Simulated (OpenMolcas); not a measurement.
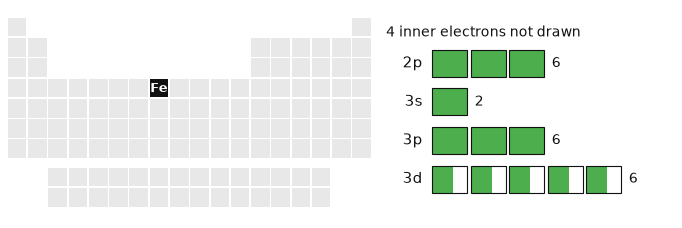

Left, the place of iron in the periodic table; right, the outer shells of the leading configuration of the lowest level: a box for each of the 2l + 1 orbitals, shaded by the share of the shell that is filled, with the electron count at the right.

# Fe²⁺: multiconfigurational calculation (part 1 of 2)

System: Fe²⁺, among 4 point charges of −2 e at 2.09 Å, square (D4h), whose field is part of the energies.
Method: state-averaged CASSCF, active space 6 electrons in the shell 3d, basis ANO-RCC-VDZP, DKH2 scalar Hamiltonian, spin-orbit coupling by RASSI with atomic mean-field integrals (OpenMolcas).

The program's output (extracts):
```
--- SEWARD ---
Basis set label: FE.ANO-RCC...5S4P2D1F.

      Electronic valence basis set:
      ------------------
      Associated Effective Charge  26.000000 au
      Associated Actual Charge     26.000000 au
      Nuclear Model: Point charge

      Shell  nPrim  nBasis  Cartesian Spherical Contaminant
         s      21       5        X
         p      15       4        X
         d      10       2                 X
         f       6       1                 X
                  Relativistic Douglas-Kroll-Hess integrals:
                    - DKH order of Hamiltonian: 2
                    - DKH order of Properties : 0
                  Atomic mean-field integrals
--- RASSCF ---
Wave function specifications:
      -----------------------------

      Number of closed shell electrons          18
      Number of electrons in active shells       6
      Max number of holes in RAS1 space          0
      Max nr of electrons in RAS3 space          0
      Number of inactive orbitals                9
      Number of active orbitals                  5
      Number of secondary orbitals              20
      Spin quantum number                      2.0
      State symmetry                             1
Orbital specifications:
      -----------------------

      Symmetry species                           1   2
                                                ag  au
      Frozen orbitals                            0   0
      Inactive orbitals                          3   6
      Active orbitals                            5   0
      RAS1 orbitals                              0   0
      RAS2 orbitals                              5   0
      RAS3 orbitals                              0   0
      Secondary orbitals                         7  13
      Deleted orbitals                           0   0
      Number of basis functions                 15  19
      Number of CSFs                             5
      Number of root(s) required                 5
      Iter CI   SX   CI       RASSCF       Energy    max ROT     max BLB   max BLB  Level Ln srch  Step   QN
          iter iter root      energy       change     param      element    value   shift minimum  type update
 Nr of preliminary CI iterations:   1
      Total energies have been shifted. Add                -1000.00 au
        1   1    7    0  -274.52882760    0.00E+00  -1.04E-01*   8  15 1  2.29E-01*  0.26   0.00    SX    NO
        2   1    7    0  -274.57417690   -4.53E-02* -6.10E-02    6  12 2  1.50E-01*  0.43   0.00    SX    NO
        3   1    7    0  -274.58683125   -1.27E-02*  2.39E-02    4  10 2 -6.88E-02*  0.32   0.00    SX    NO
        4   1    7    0  -274.59030477   -3.47E-03* -2.22E-02    6  12 2  4.10E-02*  0.38   0.00    SX    NO
        5   1    7    0  -274.59155904   -1.25E-03*  4.74E-03    5  11 2 -2.58E-02*  0.34   0.69    QN   YES
        6   1    6    0  -274.59211582   -5.57E-04*  7.63E-03    6   9 1 -4.56E-03*  0.35   1.22    QN   YES
        7   1    6    0  -274.59220287   -8.71E-05*  4.10E-03    6   9 1 -2.08E-03*  0.35   1.54    LS   YES
        8   1    6    0  -274.59221512   -1.23E-05* -1.59E-03    4  10 2  2.73E-03*  0.35   1.01    QN   YES
        9   1    6    0  -274.59222262   -7.50E-06*  3.80E-04    4  10 2  5.59E-04*  0.35   1.26    QN   YES
       10   1    5    0  -274.59222301   -3.86E-07* -2.58E-05    7  14 1  4.97E-05   0.35   1.03    QN   YES
       11   1    4    0  -274.59222301   -6.06E-09   1.71E-05    5  12 1  1.94E-05   0.35   1.47    QN   YES
      Convergence after 11 iterations
       12   1    4    0  -274.59222301   -8.23E-10   1.71E-05    8  15 1  1.47E-06   0.35   1.47    QN   YES
      Natural orbitals and occupation numbers for root  1
      sym 1:   1.000000   1.000000   2.000000   1.000000   1.000000
      Natural orbitals and occupation numbers for root  2
      sym 1:   1.000000   2.000000   1.000000   1.000000   1.000000
      Natural orbitals and occupation numbers for root  3
      sym 1:   2.000000   1.000000   1.000000   1.000000   1.000000
::    RASSCF root number  1 Total energy:  -1274.63322316
::    RASSCF root number  2 Total energy:  -1274.60793133
::    RASSCF root number  3 Total energy:  -1274.60793133
::    RASSCF root number  4 Total energy:  -1274.56662967
::    RASSCF root number  5 Total energy:  -1274.54539958
--- RASSCF ---
Wave function specifications:
      -----------------------------

      Number of closed shell electrons          18
      Number of electrons in active shells       6
      Max number of holes in RAS1 space          0
      Max nr of electrons in RAS3 space          0
      Number of inactive orbitals                9
      Number of active orbitals                  5
      Number of secondary orbitals              20
      Spin quantum number                      1.0
      State symmetry                             1
Orbital specifications:
      -----------------------

      Symmetry species                           1   2
                                                ag  au
      Frozen orbitals                            0   0
      Inactive orbitals                          3   6
      Active orbitals                            5   0
      RAS1 orbitals                              0   0
      RAS2 orbitals                              5   0
      RAS3 orbitals                              0   0
      Secondary orbitals                         7  13
      Deleted orbitals                           0   0
      Number of basis functions                 15  19
      Number of CSFs                            45
      Number of root(s) required                45
      Iter CI   SX   CI       RASSCF       Energy    max ROT     max BLB   max BLB  Level Ln srch  Step   QN
          iter iter root      energy       change     param      element    value   shift minimum  type update
 Nr of preliminary CI iterations:   1
      Total energies have been shifted. Add                -1000.00 au
        1   1    7    0  -274.43854330    0.00E+00  -1.03E-02    8  15 1 -2.21E-02*  0.34   0.00    SX    NO
        2   1    7    0  -274.43920838   -6.65E-04*  3.35E-03    4  12 2 -2.06E-02*  0.31   0.00    SX    NO
        3   1    7    0  -274.43933502   -1.27E-04* -2.72E-03    5  11 2  8.11E-03*  0.33   0.00    SX    NO
        4   1    6    0  -274.43937914   -4.41E-05* -1.59E-03    4  12 2 -6.48E-03*  0.32   0.00    SX    NO
        5   1    6    0  -274.43939625   -1.71E-05* -6.29E-04    4  12 2  3.81E-03*  0.32   0.61    QN   YES
        6   1    5    0  -274.43940823   -1.20E-05*  1.14E-04    6   9 1 -8.64E-05   0.32   1.01    QN   YES
        7   1    5    0  -274.43940826   -3.63E-08*  1.19E-04    6   9 1 -4.48E-05   0.32   2.04    LS   YES
        8   1    4    0  -274.43940828   -1.27E-08*  1.27E-05    8  15 1  3.15E-05   0.32   1.00    QN   YES
        9   1    4    0  -274.43940828   -2.41E-09   7.17E-06    4  12 2  6.93E-06   0.32   1.25    QN   YES
      Convergence after  9 iterations
       10   1    4    0  -274.43940828   -1.86E-10   7.17E-06    4  12 2  2.32E-06   0.32   1.25    QN   YES
      Natural orbitals and occupation numbers for root  1
      sym 1:   1.796800   1.000876   0.235743   1.000876   1.965704
      Natural orbitals and occupation numbers for root  2
      sym 1:   1.092008   1.584803   1.064484   1.821901   0.436804
      Natural orbitals and occupation numbers for root  3
      sym 1:   1.064484   1.092008   0.436804   1.584803   1.821901
::    RASSCF root number  1 Total energy:  -1274.52796913
::    RASSCF root number  2 Total energy:  -1274.52597048
::    RASSCF root number  3 Total energy:  -1274.52597048
::    RASSCF root number  4 Total energy:  -1274.52056159
::    RASSCF root number  5 Total energy:  -1274.51892061
::    RASSCF root number  6 Total energy:  -1274.51343559
::    RASSCF root number  7 Total energy:  -1274.51343559
::    RASSCF root number  8 Total energy:  -1274.50920850
::    RASSCF root number  9 Total energy:  -1274.50575503
::    RASSCF root number 10 Total energy:  -1274.50438515
::    RASSCF root number 11 Total energy:  -1274.50438515
::    RASSCF root number 12 Total energy:  -1274.50361257
::    RASSCF root number 13 Total energy:  -1274.50014949
::    RASSCF root number 14 Total energy:  -1274.49847083
::    RASSCF root number 15 Total energy:  -1274.49847083
::    RASSCF root number 16 Total energy:  -1274.49146377
::    RASSCF root number 17 Total energy:  -1274.48986995
::    RASSCF root number 18 Total energy:  -1274.48986995
::    RASSCF root number 19 Total energy:  -1274.48478152
::    RASSCF root number 20 Total energy:  -1274.47518884
::    RASSCF root number 21 Total energy:  -1274.47518884
::    RASSCF root number 22 Total energy:  -1274.46599274
::    RASSCF root number 23 Total energy:  -1274.46407117
::    RASSCF root number 24 Total energy:  -1274.46407117
::    RASSCF root number 25 Total energy:  -1274.45601379
::    RASSCF root number 26 Total energy:  -1274.44375315
::    RASSCF root number 27 Total energy:  -1274.44278413
::    RASSCF root number 28 Total energy:  -1274.44278413
::    RASSCF root number 29 Total energy:  -1274.44007355
::    RASSCF root number 30 Total energy:  -1274.43921372
--- RASSCF ---
Wave function specifications:
      -----------------------------

      Number of closed shell electrons          18
      Number of electrons in active shells       6
      Max number of holes in RAS1 space          0
      Max nr of electrons in RAS3 space          0
      Number of inactive orbitals                9
      Number of active orbitals                  5
      Number of secondary orbitals              20
      Spin quantum number                      0.0
      State symmetry                             1
Orbital specifications:
      -----------------------

      Symmetry species                           1   2
                                                ag  au
      Frozen orbitals                            0   0
      Inactive orbitals                          3   6
      Active orbitals                            5   0
      RAS1 orbitals                              0   0
      RAS2 orbitals                              5   0
      RAS3 orbitals                              0   0
      Secondary orbitals                         7  13
      Deleted orbitals                           0   0
      Number of basis functions                 15  19
      Number of CSFs                            50
      Number of root(s) required                50
      Iter CI   SX   CI       RASSCF       Energy    max ROT     max BLB   max BLB  Level Ln srch  Step   QN
          iter iter root      energy       change     param      element    value   shift minimum  type update
 Nr of preliminary CI iterations:   1
      Total energies have been shifted. Add                -1000.00 au
        1   1    7    0  -274.36343245    0.00E+00  -4.24E-03    4  11 1 -8.18E-03*  0.31   0.00    SX    NO
        2   1    7    0  -274.36359290   -1.60E-04*  1.61E-03    4  12 2 -1.05E-02*  0.29   0.00    SX    NO
        3   1    7    0  -274.36362548   -3.26E-05* -1.30E-03    4  12 2  4.54E-03*  0.30   0.00    SX    NO
        4   1    7    0  -274.36363789   -1.24E-05* -8.13E-04    4  12 2 -3.66E-03*  0.30   0.00    SX    NO
        5   1    6    0  -274.36364322   -5.33E-06* -3.25E-04    4  12 2  2.29E-03*  0.30   0.60    LS   YES
        6   1    5    0  -274.36364751   -4.29E-06*  8.43E-05    4  12 2 -8.99E-05   0.30   1.00    QN   YES
        7   1    5    0  -274.36364754   -2.80E-08* -7.95E-05    8   9 1  3.06E-05   0.30   1.80    QN   YES
        8   1    4    0  -274.36364755   -8.47E-09   6.53E-06    4  12 2  1.05E-05   0.30   1.06    QN   YES
      Convergence after  8 iterations
        9   1    4    0  -274.36364755   -2.67E-10   6.53E-06    4  12 2  4.49E-06   0.30   1.06    QN   YES
      Natural orbitals and occupation numbers for root  1
      sym 1:   1.982459   1.376874   1.004578   1.004578   0.631512
      Natural orbitals and occupation numbers for root  2
      sym 1:   1.292070   0.710170   1.003685   1.003685   1.990390
      Natural orbitals and occupation numbers for root  3
      sym 1:   1.189617   1.656877   0.372930   1.677637   1.102939
::    RASSCF root number  1 Total energy:  -1274.48272930
::    RASSCF root number  2 Total energy:  -1274.48228033
::    RASSCF root number  3 Total energy:  -1274.46850927
::    RASSCF root number  4 Total energy:  -1274.46850927
::    RASSCF root number  5 Total energy:  -1274.46722094
::    RASSCF root number  6 Total energy:  -1274.46088057
::    RASSCF root number  7 Total energy:  -1274.46068261
::    RASSCF root number  8 Total energy:  -1274.46068261
::    RASSCF root number  9 Total energy:  -1274.45483088
::    RASSCF root number 10 Total energy:  -1274.45457043
::    RASSCF root number 11 Total energy:  -1274.44845341
::    RASSCF root number 12 Total energy:  -1274.44845341
::    RASSCF root number 13 Total energy:  -1274.44739764
::    RASSCF root number 14 Total energy:  -1274.44594838
::    RASSCF root number 15 Total energy:  -1274.44594838
::    RASSCF root number 16 Total energy:  -1274.44270264
::    RASSCF root number 17 Total energy:  -1274.43846897
::    RASSCF root number 18 Total energy:  -1274.43187870
::    RASSCF root number 19 Total energy:  -1274.42938912
::    RASSCF root number 20 Total energy:  -1274.42333675
::    RASSCF root number 21 Total energy:  -1274.42283794
::    RASSCF root number 22 Total energy:  -1274.42278448
::    RASSCF root number 23 Total energy:  -1274.42187418
::    RASSCF root number 24 Total energy:  -1274.42187418
::    RASSCF root number 25 Total energy:  -1274.41092057
::    RASSCF root number 26 Total energy:  -1274.40427673
::    RASSCF root number 27 Total energy:  -1274.40427673
::    RASSCF root number 28 Total energy:  -1274.39456289
::    RASSCF root number 29 Total energy:  -1274.39456289
::    RASSCF root number 30 Total energy:  -1274.36435009
--- RASSI ---
SPIN-FREE ENERGIES:
  (Shifted by EMIN (a.u.) =      -1274.6332231641)

 SF State       Relative EMIN(au)   Rel lowest level(eV)    D:o, cm**(-1)      L_eff

     1             0.0000000000        0.0000000000              0.0000         2.0
     2             0.0252918388        0.6882259944           5550.9170         2.0
     3             0.0252918388        0.6882259944           5550.9170         2.0
     4             0.0665934937        1.8121012779          14615.5825         2.0
     5             0.0878235887        2.3898015943          19275.0498         2.0
     6             0.1052540352        2.8641082056          23100.5906         4.3
     7             0.1072526859        2.9184942611          23539.2437         4.4
     8             0.1072526859        2.9184942611          23539.2437         4.4
     9             0.1126615714        3.0656775356          24726.3569         4.7
    10             0.1143025515        3.1103308789          25086.5104         4.2
    11             0.1197875785        3.2595860672          26290.3346         4.2
    12             0.1197875785        3.2595860672          26290.3346         4.2
    13             0.1240146675        3.3746110177          27218.0734         4.5
    14             0.1274681363        3.4685846921          27976.0222         3.5
    15             0.1288380159        3.5058610143          28276.6760         4.1
    16             0.1288380159        3.5058610143          28276.6760         4.1
    17             0.1296105969        3.5268840147          28446.2380         2.9
    18             0.1330736775        3.6211192369          29206.2963         3.5
    19             0.1347523347        3.6667978268          29574.7190         4.3
    20             0.1347523347        3.6667978268          29574.7190         4.3
    21             0.1417593943        3.8574696313          31112.5908         3.6
    22             0.1433532173        3.9008397656          31462.3945         2.6
    23             0.1433532173        3.9008397656          31462.3945         2.6
    24             0.1484416418        4.0393028500          32579.1746         4.3
    51             0.1504938674        4.0951467526          33029.5861         5.8
    52             0.1509428324        4.1073637136          33128.1225         5.9
    25             0.1580343242        4.3003330348          34684.5250         2.6
    26             0.1580343242        4.3003330348          34684.5250         2.6
    53             0.1647138960        4.4820934432          36150.5216         4.7
    54             0.1647138960        4.4820934432          36150.5216         4.7
    55             0.1660022237        4.5171506280          36433.2769         4.5
    27             0.1672304252        4.5505716912          36702.8359         2.6
    28             0.1691519901        4.6028601370          37124.5707         3.8
    29             0.1691519901        4.6028601370          37124.5707         3.8
    56             0.1723425959        4.6896809429          37824.8277         4.5
    57             0.1725405512        4.6950675809          37868.2739         5.6
    58             0.1725405512        4.6950675809          37868.2739         5.6
    30             0.1772093776        4.8221128193          38892.9628         4.1
    59             0.1783922828        4.8543013097          39152.5805         5.6
    60             0.1786527307        4.8613884592          39209.7422         5.0
Eigenvalues of complex Hamiltonian:
   -----------------------------------
  (Shifted by EMIN (a.u.) =      -1274.6332231641)

 SO State       Relative EMIN(au)   Rel lowest level(eV)    D:o, cm**(-1)     J-value

     1            -0.0002753609        0.0000000000              0.0000         3.1
     2            -0.0002388942        0.0009923095              8.0035         3.0
     3            -0.0002388942        0.0009923095              8.0035         3.0
     4            -0.0001296798        0.0039641846             31.9733         2.4
     5            -0.0001296757        0.0039642954             31.9742         2.4
     6             0.0242031540        0.6660943229           5372.4130         2.2
     7             0.0242031540        0.6660943229           5372.4130         2.2
     8             0.0247009252        0.6796393682           5481.6612         2.7
     9             0.0247069979        0.6798046141           5482.9940         2.6
    10             0.0252068429        0.6934060907           5592.6973         2.8
    11             0.0252068429        0.6934060907           5592.6973         2.8
    12             0.0256648192        0.7058682604           5693.2115         2.7
    13             0.0257621097        0.7085156700           5714.5643         2.5
    14             0.0262185027        0.7209347543           5814.7309         2.1
    15             0.0262185027        0.7209347543           5814.7309         2.1
    16             0.0662442295        1.8100902654          14599.3626         1.5
    17             0.0662445224        1.8100982375          14599.4269         1.5
    18             0.0664569179        1.8158778135          14646.0423         2.1
    19             0.0664569179        1.8158778135          14646.0423         2.1
    20             0.0665278432        1.8178077887          14661.6086         2.3
    21             0.0877321049        2.3948051425          19315.4061         2.3
    22             0.0877672696        2.3957620250          19323.1239         2.2
    23             0.0877672696        2.3957620250          19323.1239         2.2
    24             0.0878714915        2.3985980461          19345.9979         1.5
    25             0.0878718438        2.3986076337          19346.0753         1.5
    26             0.1041878392        2.8425884854          22927.0223         3.7
    27             0.1045189584        2.8515986987          22999.6946         3.5
    28             0.1045189584        2.8515986986          22999.6946         3.5
    29             0.1060976866        2.8945580819          23346.1854         3.9
    30             0.1067656505        2.9127343043          23492.7865         3.6
    31             0.1072611604        2.9262178147          23601.5384         3.5
    32             0.1072611604        2.9262178147          23601.5384         3.5
    33             0.1072675581        2.9263919074          23602.9425         3.7
    34             0.1082856182        2.9540947342          23826.3809         2.9
    35             0.1125045015        3.0688963947          24752.3187         3.1
    36             0.1125045015        3.0688963948          24752.3187         3.1
    37             0.1125259725        3.0694806505          24757.0311         3.2
    38             0.1141598017        3.1139394083          25115.6151         3.7
    39             0.1141598017        3.1139394082          25115.6151         3.7
    40             0.1147461684        3.1298952604          25244.3077         3.6
```

(Continued in part 2.) Outcome of the run: converged.

Run time: the OpenMolcas run behind this needed 23 s of wall time on one thread of Arm Neoverse V1. Launch command: `OMP_NUM_THREADS=1 MOLCAS_MEM=1689 MOLCAS_PROJECT=a pymolcas a.inp > a.log`. The host was shared with other jobs.
